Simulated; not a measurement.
# The vacancy V_O in SnO2 (P4_2/mnm) at charge −1, part 2 of 2

Wanted: the geometry of V_O at charge −1 in SnO2 (P4_2/mnm), and the states that it brings. We take a cell of 36 host atoms with 1 O taken out.

Plane-wave PAW DFT, r2SCAN; relaxation and single points of a defect supercell at fixed charge in a uniform background.

So far: Set-up; Relaxing the atoms, r2SCAN.

## Step 2: Relaxing the atoms, r2SCAN (continued)

Level of this step: plane-wave PAW DFT, r2SCAN; relaxation of all atoms of a defect supercell at fixed charge in a uniform background; PAW set soft_1.

Step by step:

```tsv
step	energy less that of the first step (eV)	largest force component (eV/Å)
1	0.0000	1.9029
2	-0.8219	0.5961
3	-0.9525	0.2042
4	-0.9578	0.2240
5	-0.9807	0.0390
6	-0.9821	0.0349
7	-0.9831	0.0220
8	-0.9833	0.0169
```

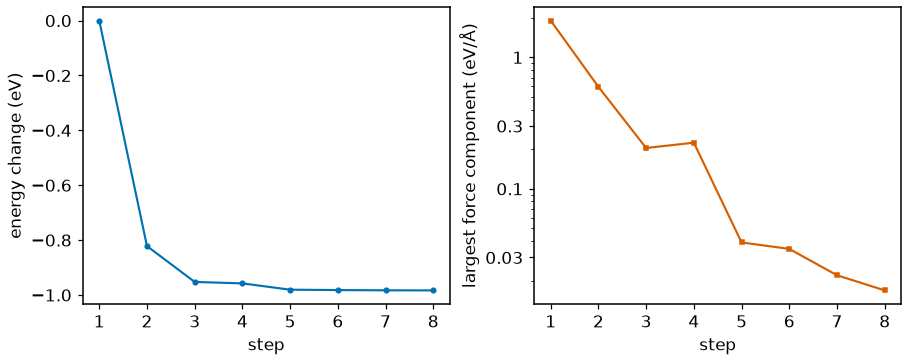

Energy and largest force along the relaxation.

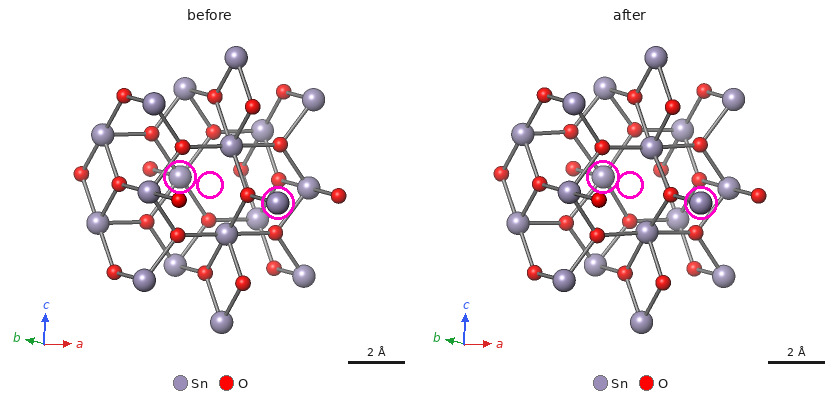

Before and after: the atoms that start within 5 Å of the centre. Sn14, which moves most, is ringed if it is among them. A ring with no atom in it marks the empty centre.

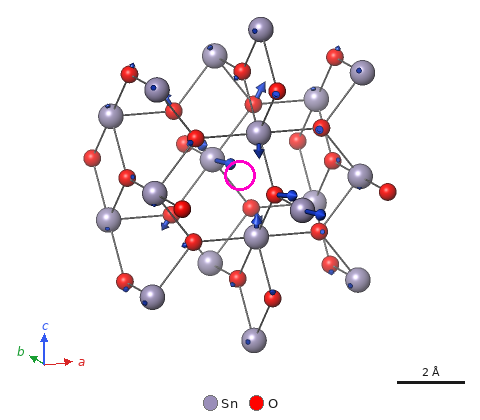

Displacements in the relaxation from the typed sites near the centre, exaggerated, the mean shift taken out; the longest in the cell stands for 0.19 Å. A ring marks the centre wherever it is empty.

The atoms that moved most (Å, from the sites as typed, ahead of the random displacement, the mean shift of all atoms taken out):

```tsv
atom	dx	dy	dz	length
Sn14	0.137	-0.133	0.024	0.192
O18	0.125	-0.092	0.030	0.158
O35	0.030	0.023	0.075	0.084
O32	-0.040	-0.011	0.068	0.079
Sn27	0.005	-0.005	-0.071	0.071
Sn16	0.006	-0.015	0.065	0.067
O23	0.034	0.003	-0.041	0.053
O20	-0.023	-0.013	-0.045	0.052
```

The relaxed structure:

```xyz
35
Lattice="4.7578 4.7578 0.0000 -4.7578 4.7578 0.0000 0.0000 0.0000 9.6020" Properties=species:S:1:pos:R:3 pbc="T T T"
Sn   -2.3951    2.3893    1.5919
Sn    2.3715    2.3939    1.6079
Sn   -0.0147    0.0199    0.0034
Sn   -0.0149    4.7738   -0.0020
O    -3.8359    3.8490    1.5812
O     0.9132    3.8616    1.6165
O    -0.9467    0.9303    1.5945
O    -0.9369    5.6888    1.5888
O     1.4285    1.4852    0.0086
O     1.4402    6.2301   -0.0064
O    -1.4569    3.3064   -0.0003
O     3.2894    3.3234    0.0070
Sn   -2.3798    2.3823    4.7910
Sn    2.5139    2.2527    4.8288
Sn   -0.0044    0.0108    3.1935
Sn    0.0043    4.7498    3.2692
O    -3.8309    3.8542    4.8042
O     1.0464    3.7489    4.8342
O    -0.9315    0.9256    4.8040
O     1.4310    1.4490    3.1597
O     1.4546    6.2349    3.2006
O    -1.4788    3.2973    3.1952
O     3.3341    3.3124    3.1631
Sn   -2.3922    2.4002    8.0045
Sn    2.3635    2.3977    8.0162
Sn   -0.0101    0.0152    6.4182
Sn    0.0036    4.7595    6.3341
O    -3.8326    3.8513    8.0265
O     0.9072    3.8671    7.9865
O    -0.9456    0.9516    8.0187
O    -0.9386    5.6828    7.9885
O     1.4142    1.4511    6.4729
O     1.4341    6.2504    6.3890
O    -1.4754    3.3158    6.3892
O     3.3300    3.3322    6.4799
```

The largest force component ends at 0.0169 eV/Å, within the tolerance of 0.02 eV/Å. The energy fell by 0.98 eV, counted from the randomly displaced start.

Neighbours of the ideal centre at the end:

```tsv
atom	distance (Å)
Sn14	1.874
Sn27	2.015
Sn16	2.018
O18	2.759
O33	2.899
O34	2.902
O21	2.919
O22	2.927
O23	2.940
O20	2.958
O35	2.979
```

## Step 3: Levels and charges at this geometry

The relaxed structure is kept and the sampling changed to a 2×2×2 shifted mesh. This run also reports how far each state near the gap is spread, and the spin density at the nuclei.

The sampling is now a 2×2×2 shifted mesh.

File qm1_M1.point/input.yaml:

```yaml
crystal:
  checkpoint: "../qm1_M1.relax.run"
  host: checkpoint
total_charge: -1
basis:
  ecutwfc: 500
  xc_grid: 2
hamiltonian:
  xc: r2scan
  pseudopotentials: { kind: paw, paw: { folder: soft_1 } }
kpoints:
  mp_grid: { grid: [2, 2, 2], shift: [0.5, 0.5, 0.5] }
magnetization:
  spin_polarized: true
  initial_magnetization: 1
  spin_locking: { lock_magnetization: hard }
scf:
  occupations: { method: fermi_dirac, width: 0.01 }
  max_iter: 100
output:
  forces: true
  eigenvalues: true
  charged_corrections:
    epsilon: [4.6, 4.6, 4.91]
    static_epsilon: [13.48, 13.48, 10.42]
    defect_position: [0.5, 0.694057, 0.5]
  eigenstates: { localisation: true }
  populations: true
  efg: {}
  band_densities: [{ bands: [v1, v1] }, { bands: [c1, c1] }]
  write_density: true
  write_potential: true
  volumetric_format: npy
checkpoint:
  read: "../qm1_M1.relax.run"
  write: "../qm1_M1.point.run"
  compress: false
  write_wavefunctions: false
  write_every: 100000
```

Run with:

```
$ dft run input.yaml --threads 4 --pin off --max-ram 7536MiB --backend cpu --events-out ev --progress --plain --runs-dir out
```

Numbers of over 12 decimals in the logs are rounded to 6 here.

Output:

```text
[...]
crystal.checkpoint: the structure is that of <dir>, a `relax` run, at its step 8: its result, under r2scan at a charge of -1 e; 35 atoms read, 0 with a starting moment; crystal.structure_sha256 for this input is
Sn: output.efg is read without spin–orbit coupling, which moves field gradients at and beside such atoms by some per cent and up to a factor of two; PAW files take it under magnetization.noncollinear and magnetization.spin_orbit
[...]
Crystal: 35 atoms, lattice volume = 434.708 Å³
Basis set: ecut = 500 eV, 11099 PW (Γ), exchange–correlation on 100×100×144 points (8 copies of the dense FFT grid, shifted against one another)
Bands: 189, of which v1, the nominal top of the filled ones, is band 154 counted from 1 (153 counted from 0)
Symmetry: 1 space group operations
[...]
k-points: 4 of 8 (time reversal used)
[...]
Stability of the state it starts from, as read at its close in the collinear treatment: not read, because the mixer in use, unlike msr1, does not test its closes by its own steps (another_mixer); its run was given moments
Starting moments: Σ|m| = 1 μB on 35 of 35 sites; this step starts from the density that it was given
[...]
SCF iter  11: F=-85532.755739 eV  HF=-85532.755739 eV  |F-HF|=2.46e-9  |Δ(HF+E_count)|=   3.08e-8  Δρ=8.16e-7 (↑8.16e-7 ↓8.12e-7)  dr2=7.11e-9  dr2_τ=5.40e-11  dr2_m=1.13e-10  M=1.000 μB ∫|m|=1.069 μB  ethr=1.34e-11  ⟨swp⟩=9.1  Hψ=8527  notcnv=0
SCF 1 converged in 11 iterations: F = -85532.755739 eV  dr2 = 7.11e-9
[...]
this state was not tested for a lower state beside it, because the mixer in use, unlike msr1, does not test its closes by its own steps (another_mixer; see scf.mixing.algorithm and scf.lower_state_search)
SCF converged after 11 iterations
Magnetization: 1.0000 μB (154.0000 up, 153.0000 down)
Absolute magnetization: 1.0631 μB (∫|ρ↑−ρ↓|, with the PAW one-centre terms)
[...]
Per-site moments (μB) at R_I (Å): [(0.00605865, 0.846053), (0.00386579, 0.843892), (0.00325515, 0.848185), [... 32 left out ...]
Free energy (F): -85532.755739 eV
[...]
Internal energy: -85532.755739 eV  (E = F + TS)
E sigma→0 (E₀):  -85532.755739 eV
Fermi energy:    12.013015 (↑ 12.076354, ↓ 11.022293) eV
[...]
--- Forces (eV/Å), atoms counted from 1 ---
  atom   1  Sn    -0.00124371    -0.00850456    -0.06351675
  atom   2  Sn    -0.03262913     0.02268073     0.06268418
  [... 11 atoms left out ...]
  atom  14  Sn    -0.04100665    -0.01177086    -0.10524196
  [... 1 atom left out ...]
  atom  16  Sn     0.05683531    -0.00712103     0.07157178
  [... 1 atom left out ...]
  atom  18  O     -0.03162980    -0.05041432    -0.18639457
  [... 1 atom left out ...]
  atom  20  O     -0.03396454    -0.03401401    -0.04868481
  atom  21  O     -0.06785179    -0.00187574    -0.00996516
  atom  22  O      0.09371092     0.08172246     0.02725954
  atom  23  O      0.03875036     0.07307235    -0.08923877
  [... 3 atoms left out ...]
  atom  27  Sn     0.01519234    -0.01435437    -0.04250893
  [... 5 atoms left out ...]
  atom  33  O      0.06766356     0.05896930     0.05011803
  atom  34  O     -0.04707412    -0.04720888     0.00190521
  [... 1 atom left out ...]
  max |Σ_I F_I| component: 7.15e-3 eV/Å
--- PAW observables at the nuclei: V_zz in 10²¹ V/m², potentials from the cell's mean, atoms counted from 1 ---
  [... 26 lines on atoms farther from the defect left out ...]
  atom  14  Sn V_zz =   -11.524357   η = 0.8778   by run symmetry: allowed
            electrostatic potential = -8175.404487 V   contact ρ = 1310863.509056 e/Å³   contact ρ_s (e/Å³): all electrons +49.321106, valence +48.175002
  [... 2 lines on atoms farther from the defect left out ...]
  atom  16  Sn V_zz =    +7.135476   η = 0.4775   by run symmetry: allowed
[...]
atom  18  O  V_zz =   -10.364871   η = 0.1074   by run symmetry: allowed
[...]
atom  20  O  V_zz =    -9.937384   η = 0.3181   by run symmetry: allowed
[...]
atom  21  O  V_zz =   -10.066115   η = 0.0862   by run symmetry: allowed
[...]
atom  22  O  V_zz =   -10.048902   η = 0.0969   by run symmetry: allowed
[...]
atom  23  O  V_zz =   -10.013270   η = 0.3014   by run symmetry: allowed
[...]
atom  27  Sn V_zz =    +6.439971   η = 0.4202   by run symmetry: allowed
[...]
atom  33  O  V_zz =   -10.283300   η = 0.1332   by run symmetry: allowed
[...]
atom  34  O  V_zz =   -10.294141   η = 0.1361   by run symmetry: allowed
[...]
F Makov-Payne    = n/a  (the rows are of the electrons' constant alone; dft place-levels tells what screens the charge)
[...]
--- Band table (eV; the first three rows and the last of 8) ---
[...]
[... further k-points left out ...]
--- Löwdin populations: 35 sites ---
  site symbol       q [e]    m [muB]
     0     Sn     12.1780     0.0189
     1     Sn     12.1805     0.0137
  [... 11 atoms left out ...]
    13     Sn     12.7151     0.3340
  [... 1 atom left out ...]
    15     Sn     12.5469     0.1146
  [... 1 atom left out ...]
    17      O      6.8609     0.0553
  [... 1 atom left out ...]
    19      O      6.8692     0.0405
    20      O      6.8683     0.0178
    21      O      6.8684     0.0182
    22      O      6.8688     0.0409
  [... 3 atoms left out ...]
    26     Sn     12.4938     0.0394
  [... 5 atoms left out ...]
    32      O      6.8680     0.0070
    33      O      6.8679     0.0071
  [... 1 atom left out ...]
  spilling = 0.005136 (of n_electrons = 307.000000)
--- Band densities, each state counted as filled ---
  window                                       electrons  max residual (eV)  cut levels
  bands: [v1, v1]                    1.000000 + 1.000000             2.7e-4           0
  bands: [c1, c1]                    1.000000 + 1.000000             3.2e-4           0
```

It took 80 s on 4 threads of Arm Neoverse V2, shared host; peak memory 2.5 GiB; 5 min of CPU time.

Under r2SCAN at a 2×2×2 shifted mesh the largest force component on this structure is 0.19 eV/Å, so it isn't at rest in these settings.

States next to the filling edge at the first k-point, on the run's own zero (eigenstates.tsv). The participation number counts the atoms that a state is spread over, of 35; bands count from 0.

```tsv
spin	band	energy (eV)	occupation	participation	largest share on	share
down	147	8.069	1.00	17.4	O35	0.09
down	148	8.094	1.00	15.8	O32	0.12
down	149	8.188	1.00	12.2	O18	0.17
down	150	8.339	1.00	13.8	O18	0.18
down	151	8.521	1.00	13.8	O18	0.19
down	152	9.863	1.00	12.3	Sn14	0.14
down	153	12.175	0.00	19.4	Sn16	0.13
down	154	12.597	0.00	10.5	Sn27	0.23
down	155	13.127	0.00	21.0	Sn16	0.14
down	156	14.064	0.00	28.6	Sn13	0.08
down	157	14.425	0.00	25.6	Sn24	0.09
up	148	8.062	1.00	16.3	O31	0.12
up	149	8.148	1.00	11.8	O18	0.18
up	150	8.301	1.00	13.6	O18	0.18
up	151	8.479	1.00	16.9	O18	0.15
up	152	9.622	1.00	12.6	Sn14	0.16
up	153	11.809	1.00	11.4	Sn14	0.22
up	154	12.406	0.00	13.3	Sn27	0.22
up	155	12.977	0.00	23.4	Sn16	0.13
up	156	14.018	0.00	28.6	Sn13	0.08
up	157	14.374	0.00	24.9	Sn24	0.09
up	158	14.517	0.00	16.6	Sn4	0.15
```

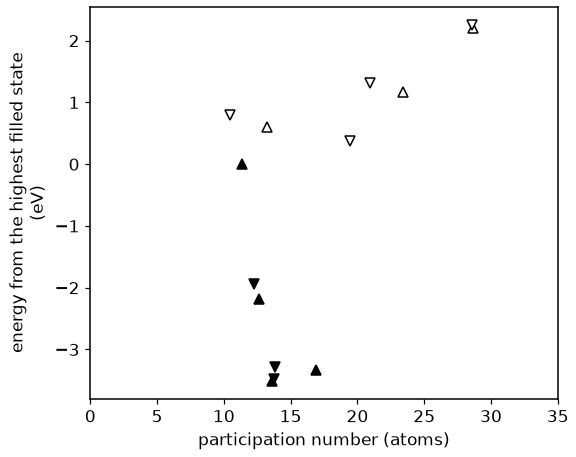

States next to the filling edge at the first k-point: energy against spread. Filled marks are occupied, open marks empty; triangles up and down are the spins.

Under r2SCAN at the first k-point of a 2×2×2 shifted mesh, the highest filled state is spin up, spread over 11 of 35 atoms, and the lowest empty one, 0.37 eV above it, is spin down, spread over 19 of 35 atoms.

Valence electrons by atom (Löwdin), nearest atoms first, with the excess over far atoms of the same element, which can also hold differences between inequivalent host sites (the log counts sites from 0):

```tsv
atom	distance from the centre (Å)	electrons	excess
Sn14	1.87	12.715	0.537
Sn27	2.01	12.494	0.315
Sn16	2.02	12.547	0.368
O18	2.76	6.861	-0.015
O33	2.90	6.868	-0.007
O34	2.90	6.868	-0.008
O21	2.92	6.868	-0.007
O22	2.93	6.868	-0.007
```

The largest moments in the atoms' spheres: Sn14 0.09, O18 0.06, O32 0.05, O35 0.05, O23 0.04, O20 0.04 μB.

Contact couplings A = (2/3) μ0 ge μB gN μN ρs / (2S h), for each element's most abundant magnetic isotope:

```tsv
atom	isotope	distance from the centre (Å)	contact spin density (e/Å³)	A (MHz)
Sn14	119Sn	1.87	49.3	-12250.4
Sn16	119Sn	2.02	20.0	-4957.7
Sn27	119Sn	2.01	7.43	-1844.5
Sn1	119Sn	4.82	3.72	-924.7
Sn26	119Sn	4.27	3.20	-793.7
Sn15	119Sn	4.26	2.97	-737.1
Sn24	119Sn	4.81	2.84	-704.9
Sn4	119Sn	4.97	2.50	-620.5
Sn25	119Sn	3.83	2.47	-613.1
Sn2	119Sn	3.81	2.44	-606.0
```

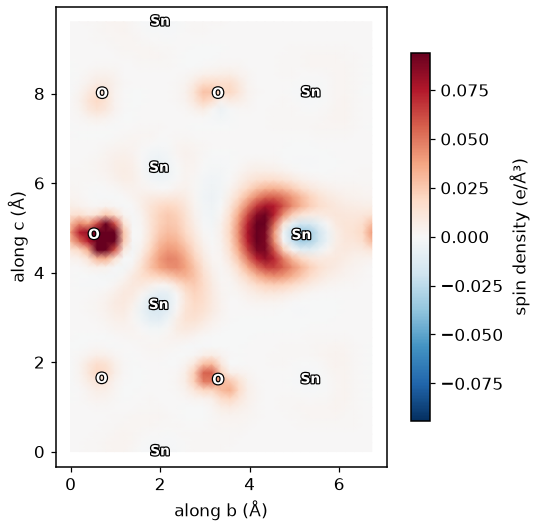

Spin density in the bc plane at fractional x = 0.500, through the centre, with atoms of Sn and O within 0.45 Å of it.

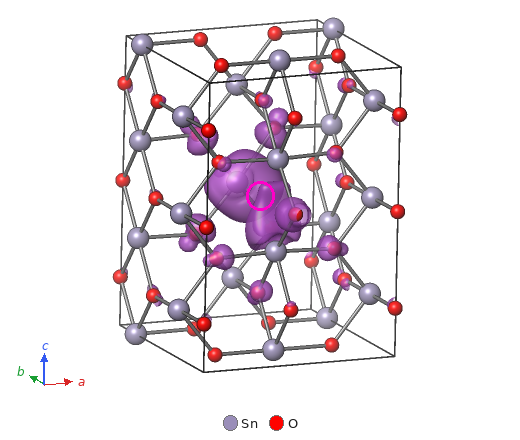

Surfaces of spin density = ±0.017 e/Å³, which hold about 50 % of the integral of its size. The two colours are the two signs. A ring marks the centre wherever it is empty.

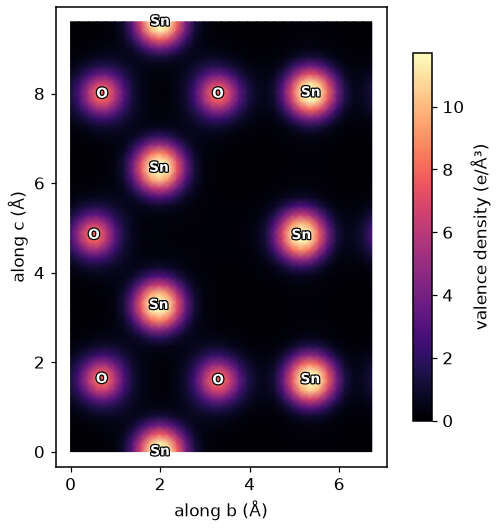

Valence density in the bc plane at fractional x = 0.500, through the centre, with atoms of Sn and O within 0.45 Å of it. It is the smooth field of the valence electrons, not physical close to the nuclei.

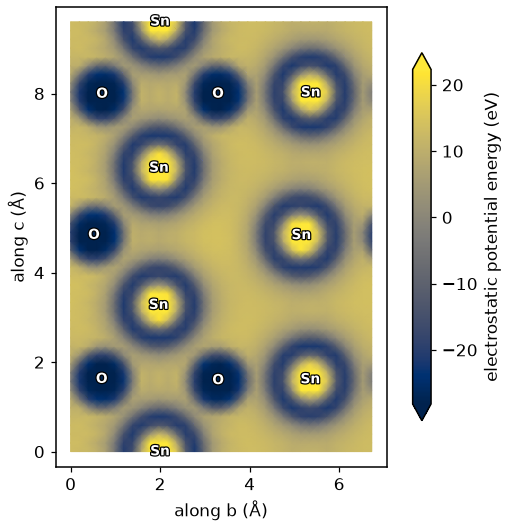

Electrostatic potential energy in the bc plane at fractional x = 0.500, through the centre, with atoms of Sn and O within 0.45 Å of it. With pseudopotentials it is smooth inside the atoms' cores, unlike the true potential.

From the caveats of place-levels on the r2SCAN run of this state at a 2×2×2 shifted mesh, each cut to its opening words:

- charge −1 (1 μB): it parts from the run at its places by a charge that spreads by about 2 Å along one vector (1.2 Å or more is wide), by its potential at epsilon [4.6, 4.6, [...]
- charge −1 (1 μB): a band-filling correction moves a carrier to the host's band edge, which changes its energy by -1.447 eV
- charge −1 (1 μB): the far atoms show a dipole or second moment of the defect's charge, for which the correction takes or leaves out 0.063 eV: further moments aren't read, and [...]
- charge −1 (1 μB): flagged: stability check not made

## Step 4: Outcome

| Quantity | Value |
| --- | --- |
| charge | −1 |
| total moment | 1.00 μB, locked in the input |
| energy gained in the first finished relaxation of this state as set up | 0.98 eV, from the randomly displaced start |
| largest displacement from the ideal sites | 0.19 Å |
| atoms nearest to the centre | Sn 1.87, Sn 2.01, Sn 2.02, O 2.76, O 2.90, O 2.90, O 2.92, O 2.93, O 2.94, O 2.96 Å |
| highest filled state at the first k-point | spin up, spread over 11 of 35 atoms |
| lowest empty state at the first k-point | 0.37 eV above it, spin down, spread over 19 of 35 atoms |

**Reading.** At charge −1 the cell relaxes by 0.98 eV from its start (a figure that depends in part on that start) in its first finished relaxation; after the last one (r2SCAN) atoms stand up to 0.19 Å from the ideal sites; at the first k-point the highest filled state is spread over 11 of 35 atoms and the lowest empty one lies 0.37 eV above it. place-levels (r2SCAN) holds charge −1 at 1 μB, and puts (0/−1) at 2.02 eV (with band filling) above the valence top, with a gap of 1.80 eV. The energy fell by 0.983 eV from the randomly displaced start; against the sites as typed, Sn14 ends farthest off, by 0.19 Å, once the mean shift is taken out. Against a neutral run at the same places, place-levels reads the difference in charge as wide (1.98 Å where it is widest against the cell, wide from 1.17 Å); the carrier so read can be that of either run. Under r2SCAN at a 2×2×2 shifted mesh, the place-levels run that reads this state adds a band-filling term of -1.45 eV, which it does where it finds carriers beyond a band edge of the host. Under r2SCAN the spin or a carrier reads as spread out; as far as it is, those hyperfine couplings shrink as the cell grows and aren't those of a centre alone. Keep in mind: the images are only 6.7 Å apart; r2SCAN makes the gap too small and tends to spread out bound carriers; spin–orbit coupling, which can matter with heavy atoms, is left out; force components of up to 0.19 eV/Å remain in a run at the final settings.

[Logs are printed without paths, hosts, clocks, repeated set-up lines and the standing remarks that a program may print on its own settings, such as how far it seeks lower states.]

[Hosts, paths, dates, database ids (printed as entryN), source tags and the programs' standing remarks are cut or masked in the printed files.]

[A defect's name tells the site on which it was built; relaxed atoms can leave that site.]

[For some hosts the program warned that the k-mesh of the response run may be too coarse for force constants and the static dielectric constant; such warnings are not shown here.]
